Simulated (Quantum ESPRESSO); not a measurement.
## Magnetic state of CrTe from several starts

Wanted: the moments of CrTe and the energy of each order that was tried.

Calculated with Quantum ESPRESSO 7.5; LDA; plane waves with GBRV 1.5 LDA potentials, no spin-orbit coupling.

**1. The starting structure**

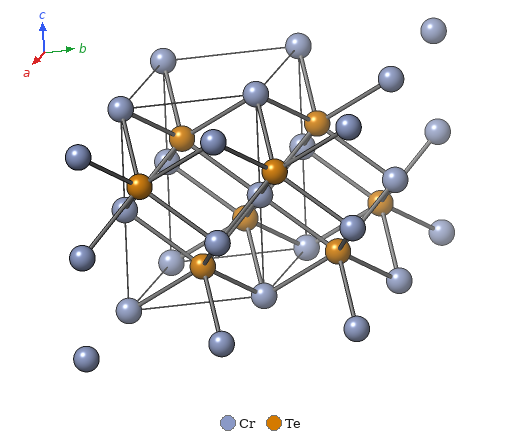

The starting structure, seen slightly off an axis (chromium light blue, tellurium orange). 2×2×1 cells are drawn. Bonds to atoms that aren't drawn are left out. Some periodic images of atoms are drawn too.

The cell comes from the Crystallography Open Database.

**2. Run 1 (ferro ++)**

The signs are those of the starting moments on the seeded atoms, the atoms that are given a moment.

pw.in reads:

```
&CONTROL
  calculation = 'scf'
  prefix = 'pwscf'
  outdir = './tmp'
  pseudo_dir = './pseudo'
  disk_io = 'nowf'
/
&SYSTEM
  ibrav = 0
  nat = 4
  ntyp = 2
  ecutwfc = 40
  ecutrho = 280
  nbnd = 31
  occupations = 'smearing'
  smearing = 'fd'
  degauss = 0.00367493
  nspin = 2
  starting_magnetization(1) = 0.2143
  starting_magnetization(2) = 0
/
&ELECTRONS
  conv_thr = 8d-09
  electron_maxstep = 150
  mixing_beta = 0.3
/
ATOMIC_SPECIES
Cr     51.9961 cr_lda_v1.5.uspp.F.UPF
Te    127.6000 te_lda_v1.uspp.F.UPF
CELL_PARAMETERS angstrom
   3.9810000000    0.0000000000    0.0000000000
  -1.9905000000    3.4476471325    0.0000000000
   0.0000000000    0.0000000000    6.2110000000
ATOMIC_POSITIONS crystal
Cr      0.0000000000    0.0000000000    0.0000000000
Cr      0.0000000000    0.0000000000    0.5000000000
Te      0.3333333333    0.6666666667    0.2500000000
Te      0.6666666667    0.3333333333    0.7500000000
K_POINTS automatic
6 6 6 0 0 0
```

The run is started by

```sh
$ OMP_NUM_THREADS=1 mpirun -n 4 pw.x -nk 4 -in pw.in > pw.out
```

Log:

```text
Program PWSCF v.7.5 starts

     Message from routine setup:
     using ibrav=0 with symmetry is DISCOURAGED, use correct ibrav instead

     K-points division:     npool     =       4
     Subspace diagonalization in iterative solution of the eigenvalue problem:

     G-vector sticks info
     --------------------
     sticks:   dense  smooth     PW     G-vecs:    dense   smooth      PW
     Sum        1099     637    187                45405    19643    3283

     Using Slab Decomposition

     bravais-lattice index     =            0
     lattice parameter (alat)  =       7.5230  a.u.
     unit-cell volume          =     575.2718 (a.u.)^3
     number of atoms/cell      =            4
     number of atomic types    =            2
     number of electrons       =        40.00
     number of Kohn-Sham states=           31
     kinetic-energy cutoff     =      40.0000  Ry
     charge density cutoff     =     280.0000  Ry
     scf convergence threshold =      8.0E-09
     mixing beta               =       0.3000
     number of iterations used =            8  plain     mixing
     Exchange-correlation= SLA  PZ   NOGX NOGC
                           (   1   1   0   0   0   0   0)

     celldm(1)=   7.523000  celldm(2)=   0.000000  celldm(3)=   0.000000
     celldm(4)=   0.000000  celldm(5)=   0.000000  celldm(6)=   0.000000

     crystal axes: (cart. coord. in units of alat)
               a(1) = (   1.000000   0.000000   0.000000 )
               a(2) = (  -0.500000   0.866025   0.000000 )
               a(3) = (   0.000000   0.000000   1.560161 )

     reciprocal axes: (cart. coord. in units 2 pi/alat)
               b(1) = (  1.000000  0.577350 -0.000000 )
               b(2) = (  0.000000  1.154701  0.000000 )
               b(3) = (  0.000000 -0.000000  0.640960 )

     PseudoPot. # 1 for Cr read from file:
     cr_lda_v1.5.uspp.F.UPF
     Pseudo is Ultrasoft + core correction, Zval = 14.0
     Generated by new atomic code, or converted to UPF format
     Using radial grid of  857 points,  6 beta functions with:
                l(1) =   0
                l(2) =   0
                l(3) =   1
                l(4) =   1
                l(5) =   2
                l(6) =   2
     Q(r) pseudized with  8 coefficients,  rinner =    0.950   0.950   0.950
                                                       0.950   0.950

     PseudoPot. # 2 for Te read from file:
     te_lda_v1.uspp.F.UPF
     Pseudo is Ultrasoft + core correction, Zval =  6.0
     Generated by new atomic code, or converted to UPF format
     Using radial grid of  891 points,  5 beta functions with:
                l(1) =   0
                l(2) =   0
                l(3) =   1
                l(4) =   1
                l(5) =   2
     Q(r) pseudized with  6 coefficients,  rinner =    1.800   1.800   1.800
                                                       1.800   1.800

     atomic species   valence    mass     pseudopotential
     Cr               14.00    51.99610     Cr( 1.00)
     Te                6.00   127.60000     Te( 1.00)

     Starting magnetic structure
     atomic species   magnetization
     Cr              0.214
     Te              0.000

     24 Sym. Ops., with inversion, found (12 have fractional translation)

   Cartesian axes

     site n.     atom                  positions (alat units)
         1        Cr     tau(   1) = (   0.0000000   0.0000000   0.0000000  )
         2        Cr     tau(   2) = (   0.0000000   0.0000000   0.7800804  )
         3        Te     tau(   3) = (  -0.0000000   0.5773503   0.3900402  )
         4        Te     tau(   4) = (   0.5000000   0.2886751   1.1701206  )

     number of k points=    28  Fermi-Dirac smearing, width (Ry)=  0.0037
                       cart. coord. in units 2pi/alat
        k(    1) = (   0.0000000   0.0000000   0.0000000), wk =   0.0046296
        k(    2) = (   0.0000000   0.0000000   0.1068266), wk =   0.0092593
        k(    3) = (   0.0000000   0.0000000   0.2136532), wk =   0.0092593
        k(    4) = (   0.0000000   0.0000000  -0.3204798), wk =   0.0046296
        k(    5) = (   0.0000000   0.1924501   0.0000000), wk =   0.0277778
        [... 23 further k-points ...]

     Dense  grid:    45405 G-vectors     FFT dimensions: (  45,  45,  64)

     Smooth grid:    19643 G-vectors     FFT dimensions: (  32,  32,  48)

     Check: negative core charge=   -0.000002
     Generating pointlists ...
     new r_m :   0.2874 (alat units)  2.1622 (a.u.) for type    1
     new r_m :   0.2874 (alat units)  2.1622 (a.u.) for type    2

     Initial potential from superposition of free atoms

     starting charge      37.9996, renormalised to      40.0000

     negative rho (up, down):  1.331E-03 8.575E-04
     Starting wfcs are   28 randomized atomic wfcs +    3 random wfcs

     Self-consistent Calculation

     iteration #  1     ecut=    40.00 Ry     beta= 0.30
     Davidson diagonalization with overlap
     ethr =  1.00E-02,  avg # of iterations =  5.4

     negative rho (up, down):  1.041E-03 1.465E-03

     total energy              =    -403.35217238 Ry
     estimated scf accuracy    <       2.35741730 Ry

     total magnetization       =     4.82 Bohr mag/cell
     absolute magnetization    =     4.91 Bohr mag/cell

     iteration #  2     ecut=    40.00 Ry     beta= 0.30
     Davidson diagonalization with overlap
     ethr =  5.89E-03,  avg # of iterations =  2.6

     negative rho (up, down):  4.897E-04 1.613E-03

     total energy              =    -403.80451377 Ry
     estimated scf accuracy    <       1.27496842 Ry

     total magnetization       =     5.98 Bohr mag/cell
     absolute magnetization    =     6.45 Bohr mag/cell

     iteration #  3     ecut=    40.00 Ry     beta= 0.30
     Davidson diagonalization with overlap
     ethr =  3.19E-03,  avg # of iterations =  1.4

     negative rho (up, down):  0.000E+00 2.177E-03

     total energy              =    -403.98354475 Ry
     estimated scf accuracy    <       0.03858089 Ry

     total magnetization       =     6.15 Bohr mag/cell
     absolute magnetization    =     6.39 Bohr mag/cell

     [... further iterations left out ...]

     iteration #  9     ecut=    40.00 Ry     beta= 0.30
     Davidson diagonalization with overlap
     ethr =  1.52E-08,  avg # of iterations =  3.5

     negative rho (up, down):  0.000E+00 5.990E-03

     total energy              =    -403.99649027 Ry
     estimated scf accuracy    <       0.00000641 Ry

     total magnetization       =     6.86 Bohr mag/cell
     absolute magnetization    =     7.19 Bohr mag/cell

     iteration # 10     ecut=    40.00 Ry     beta= 0.30
     Davidson diagonalization with overlap
     ethr =  1.52E-08,  avg # of iterations =  2.2

     negative rho (up, down):  0.000E+00 5.981E-03

     total energy              =    -403.99649377 Ry
     estimated scf accuracy    <       0.00000032 Ry

     total magnetization       =     6.87 Bohr mag/cell
     absolute magnetization    =     7.21 Bohr mag/cell

     iteration # 11     ecut=    40.00 Ry     beta= 0.30
     Davidson diagonalization with overlap
     ethr =  7.99E-10,  avg # of iterations =  2.6

     negative rho (up, down):  0.000E+00 5.996E-03

     total energy              =    -403.99649390 Ry
     estimated scf accuracy    <       0.00000007 Ry

     total magnetization       =     6.87 Bohr mag/cell
     absolute magnetization    =     7.20 Bohr mag/cell

     iteration # 12     ecut=    40.00 Ry     beta= 0.30
     Davidson diagonalization with overlap
     ethr =  1.67E-10,  avg # of iterations =  2.3

     negative rho (up, down):  0.000E+00 5.996E-03

     Magnetic moment per site  (integrated on atomic sphere of radius R)
     atom   1 (R=0.287)  charge= 12.6300  magn=  3.2019
     atom   2 (R=0.287)  charge= 12.6300  magn=  3.2019
     atom   3 (R=0.287)  charge=  3.4254  magn= -0.0628
     atom   4 (R=0.287)  charge=  3.4254  magn= -0.0628

     End of self-consistent calculation

     [... lines left out ...]
     the Fermi energy is    10.8298 ev

!    total energy              =    -403.99649398 Ry
     estimated scf accuracy    <          4.1E-09 Ry
     smearing contrib. (-TS)   =      -0.00183080 Ry
     internal energy E=F+TS    =    -403.99466318 Ry

     The total energy is F=E-TS. E is the sum of the following terms:
     one-electron contribution =    -221.31165904 Ry
     hartree contribution      =     125.81732001 Ry
     xc contribution           =     -73.64286189 Ry
     ewald contribution        =    -234.85746225 Ry

     total magnetization       =     6.87 Bohr mag/cell
     absolute magnetization    =     7.21 Bohr mag/cell

     convergence has been achieved in  12 iterations

=------------------------------------------------------------------------------=
   JOB DONE.
=------------------------------------------------------------------------------=
```

Elapsed: 21 s, on 4 MPI ranks of Arm Neoverse V1, shared host; peak memory 0.49 GiB.

Spin moment in the atom's sphere by atom:

```
atom  spin moment in the atom's sphere (μB)
 Cr1                                   3.20
 Cr2                                   3.20
 Te3                                  -0.06
 Te4                                  -0.06
```

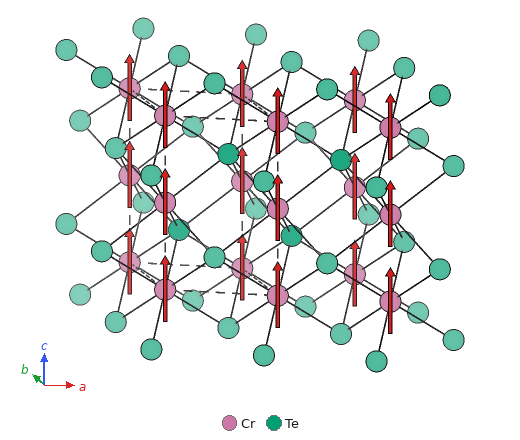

Spin moment in the atom's sphere as arrows, the longest 3.20 μB. Up and down stand for the sign. Arrows give size and sign along the axis of quantisation, drawn up and down the page. 2×1×1 cells are drawn. Some periodic images of atoms are drawn too.

Numbers from this step:

```
smearing term TS       : 0.02491 eV
magnetization          : 6.873 μB
absolute magnetization : 7.207 μB
final state            : ferromagnetic
```

**3. Run 2 (antiferro +−)**

pw.in, as its differences from that of step 2:

```diff
@@ -10,6 +10,6 @@
   nat = 4
-  ntyp = 2
+  ntyp = 3
   ecutwfc = 40
   ecutrho = 280
-  nbnd = 31
+  nbnd = 28
   occupations = 'smearing'
@@ -19,3 +19,4 @@
   starting_magnetization(1) = 0.2143
-  starting_magnetization(2) = 0
+  starting_magnetization(2) = -0.2143
+  starting_magnetization(3) = 0
 /
@@ -27,3 +28,4 @@
 ATOMIC_SPECIES
-Cr     51.9961 cr_lda_v1.5.uspp.F.UPF
+Cr1    51.9961 cr_lda_v1.5.uspp.F.UPF
+Cr2    51.9961 cr_lda_v1.5.uspp.F.UPF
 Te    127.6000 te_lda_v1.uspp.F.UPF
@@ -34,4 +36,4 @@
 ATOMIC_POSITIONS crystal
-Cr      0.0000000000    0.0000000000    0.0000000000
-Cr      0.0000000000    0.0000000000    0.5000000000
+Cr1     0.0000000000    0.0000000000    0.0000000000
+Cr2     0.0000000000    0.0000000000    0.5000000000
 Te      0.3333333333    0.6666666667    0.2500000000
```

Log:

```text
[banner, memory and clock lines left out]
Program PWSCF v.7.5 starts

     Message from routine setup:
     using ibrav=0 with symmetry is DISCOURAGED, use correct ibrav instead

     bravais-lattice index     =            0
     lattice parameter (alat)  =       7.5230  a.u.
     unit-cell volume          =     575.2718 (a.u.)^3
     number of atoms/cell      =            4
     number of atomic types    =            3
     number of electrons       =        40.00
     number of Kohn-Sham states=           28
     kinetic-energy cutoff     =      40.0000  Ry
     charge density cutoff     =     280.0000  Ry
     scf convergence threshold =      8.0E-09
     mixing beta               =       0.3000
     number of iterations used =            8  plain     mixing
     Exchange-correlation= SLA  PZ   NOGX NOGC
                           (   1   1   0   0   0   0   0)

     celldm(1)=   7.523000  celldm(2)=   0.000000  celldm(3)=   0.000000
     celldm(4)=   0.000000  celldm(5)=   0.000000  celldm(6)=   0.000000

     crystal axes: (cart. coord. in units of alat)
               a(1) = (   1.000000   0.000000   0.000000 )
               a(2) = (  -0.500000   0.866025   0.000000 )
               a(3) = (   0.000000   0.000000   1.560161 )

     reciprocal axes: (cart. coord. in units 2 pi/alat)
               b(1) = (  1.000000  0.577350 -0.000000 )
               b(2) = (  0.000000  1.154701  0.000000 )
               b(3) = (  0.000000 -0.000000  0.640960 )

     PseudoPot. # 1 for Cr read from file:
     cr_lda_v1.5.uspp.F.UPF
     Pseudo is Ultrasoft + core correction, Zval = 14.0

     PseudoPot. # 2 for Cr read from file:
     cr_lda_v1.5.uspp.F.UPF
     Pseudo is Ultrasoft + core correction, Zval = 14.0

     PseudoPot. # 3 for Te read from file:
     te_lda_v1.uspp.F.UPF
     Pseudo is Ultrasoft + core correction, Zval =  6.0

     atomic species   valence    mass     pseudopotential
     Cr1              14.00    51.99610     Cr( 1.00)
     Cr2              14.00    51.99610     Cr( 1.00)
     Te                6.00   127.60000     Te( 1.00)

     Starting magnetic structure
     atomic species   magnetization
     Cr1             0.214
     Cr2            -0.214
     Te              0.000

     12 Sym. Ops., with inversion, found

   Cartesian axes

     site n.     atom                  positions (alat units)
         1        Cr1    tau(   1) = (   0.0000000   0.0000000   0.0000000  )
         2        Cr2    tau(   2) = (   0.0000000   0.0000000   0.7800804  )
         3        Te     tau(   3) = (  -0.0000000   0.5773503   0.3900402  )
         4        Te     tau(   4) = (   0.5000000   0.2886751   1.1701206  )

     number of k points=    34  Fermi-Dirac smearing, width (Ry)=  0.0037
                       cart. coord. in units 2pi/alat
        k(    1) = (   0.0000000   0.0000000   0.0000000), wk =   0.0046296
        k(    2) = (   0.0000000   0.0000000   0.1068266), wk =   0.0092593
        k(    3) = (   0.0000000   0.0000000   0.2136532), wk =   0.0092593
        k(    4) = (   0.0000000   0.0000000  -0.3204798), wk =   0.0046296
        k(    5) = (   0.0000000   0.1924501   0.0000000), wk =   0.0277778
        [... 29 further k-points ...]

     Dense  grid:    45405 G-vectors     FFT dimensions: (  45,  45,  64)

     Smooth grid:    19643 G-vectors     FFT dimensions: (  32,  32,  48)

     Check: negative core charge=   -0.000002
     Generating pointlists ...
     new r_m :   0.2874 (alat units)  2.1622 (a.u.) for type    1
     new r_m :   0.2874 (alat units)  2.1622 (a.u.) for type    2
     new r_m :   0.2874 (alat units)  2.1622 (a.u.) for type    3

     Initial potential from superposition of free atoms

     starting charge      37.9996, renormalised to      40.0000

     negative rho (up, down):  1.094E-03 1.094E-03
     Starting wfcs are   28 randomized atomic wfcs

     Self-consistent Calculation

     iteration #  1     ecut=    40.00 Ry     beta= 0.30
     Davidson diagonalization with overlap
     ethr =  1.00E-02,  avg # of iterations =  4.0

     negative rho (up, down):  1.242E-03 1.242E-03

     total energy              =    -403.42394511 Ry
     estimated scf accuracy    <       2.18360564 Ry

     total magnetization       =    -0.00 Bohr mag/cell
     absolute magnetization    =     4.85 Bohr mag/cell

     iteration #  2     ecut=    40.00 Ry     beta= 0.30
     Davidson diagonalization with overlap
     ethr =  5.46E-03,  avg # of iterations =  2.5

     negative rho (up, down):  1.056E-03 1.057E-03

     total energy              =    -403.84869954 Ry
     estimated scf accuracy    <       0.91635594 Ry

     total magnetization       =    -0.00 Bohr mag/cell
     absolute magnetization    =     6.28 Bohr mag/cell

     [... further iterations left out ...]

     iteration # 13     ecut=    40.00 Ry     beta= 0.30
     Davidson diagonalization with overlap
     ethr =  2.49E-10,  avg # of iterations =  3.6

     negative rho (up, down):  2.664E-03 2.664E-03

     total energy              =    -403.99207696 Ry
     estimated scf accuracy    <       0.00000001 Ry

     total magnetization       =    -0.00 Bohr mag/cell
     absolute magnetization    =     6.74 Bohr mag/cell

     iteration # 14     ecut=    40.00 Ry     beta= 0.30
     Davidson diagonalization with overlap
     ethr =  2.67E-11,  avg # of iterations =  2.6

     negative rho (up, down):  2.664E-03 2.664E-03

     Magnetic moment per site  (integrated on atomic sphere of radius R)
     atom   1 (R=0.287)  charge= 12.6237  magn=  3.0474
     atom   2 (R=0.287)  charge= 12.6237  magn= -3.0475
     atom   3 (R=0.287)  charge=  3.4189  magn=  0.0000
     atom   4 (R=0.287)  charge=  3.4189  magn=  0.0000

     End of self-consistent calculation

     [... lines left out ...]
     the Fermi energy is    10.6276 ev

!    total energy              =    -403.99207696 Ry
     estimated scf accuracy    <          8.3E-10 Ry
     smearing contrib. (-TS)   =      -0.00261780 Ry
     internal energy E=F+TS    =    -403.98945917 Ry

     The total energy is F=E-TS. E is the sum of the following terms:
     one-electron contribution =    -221.17403586 Ry
     hartree contribution      =     125.62411299 Ry
     xc contribution           =     -73.58207405 Ry
     ewald contribution        =    -234.85746225 Ry

     total magnetization       =    -0.00 Bohr mag/cell
     absolute magnetization    =     6.74 Bohr mag/cell

     convergence has been achieved in  14 iterations
```

Run time: 26 s. Hardware: 4 MPI ranks; peak memory 0.51 GiB.

Spin moment in the atom's sphere by atom:

```
atom  spin moment in the atom's sphere (μB)
 Cr1                                   3.05
 Cr2                                  -3.05
 Te3                                   0.00
 Te4                                   0.00
```

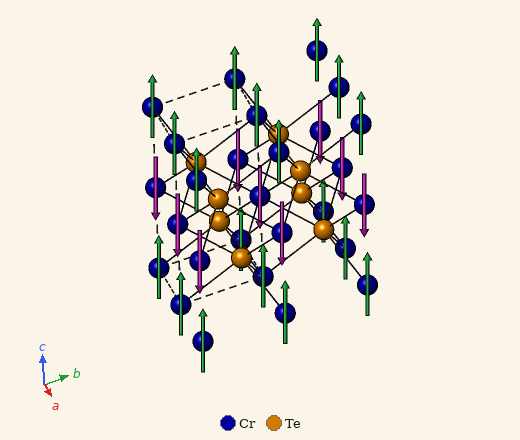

Spin moment in the atom's sphere as arrows, the longest 3.05 μB. Up and down stand for the sign. Arrows give size and sign along the axis of quantisation, drawn up and down the page. The two directions have two colours. Bonds to atoms that aren't drawn are left out. 2×2×1 cells are drawn. Some periodic images of atoms are drawn too.

Read from the output:

```yaml
smearing_term_ts: 0.03562 eV
magnetization: 0 μB
absolute_magnetization: 6.743 μB
final_state: antiferromagnetic
```

(Continued in part 2 of 2.)

[Logs and program files are shortened in this print: banners, set-up blocks, solver, clock and traceback lines can be left out without a mark of their own.]

[Logs are printed without paths, hosts, clocks, repeated set-up lines and the standing remarks that a program may print on its own settings, such as how far it seeks lower states.]

[Hosts, paths, dates, database ids (printed as entryN), source tags and the programs' standing remarks are cut or masked in the printed files.]

[Where a cell is said to come from a database of computed structures, the database is the Materials Project.]
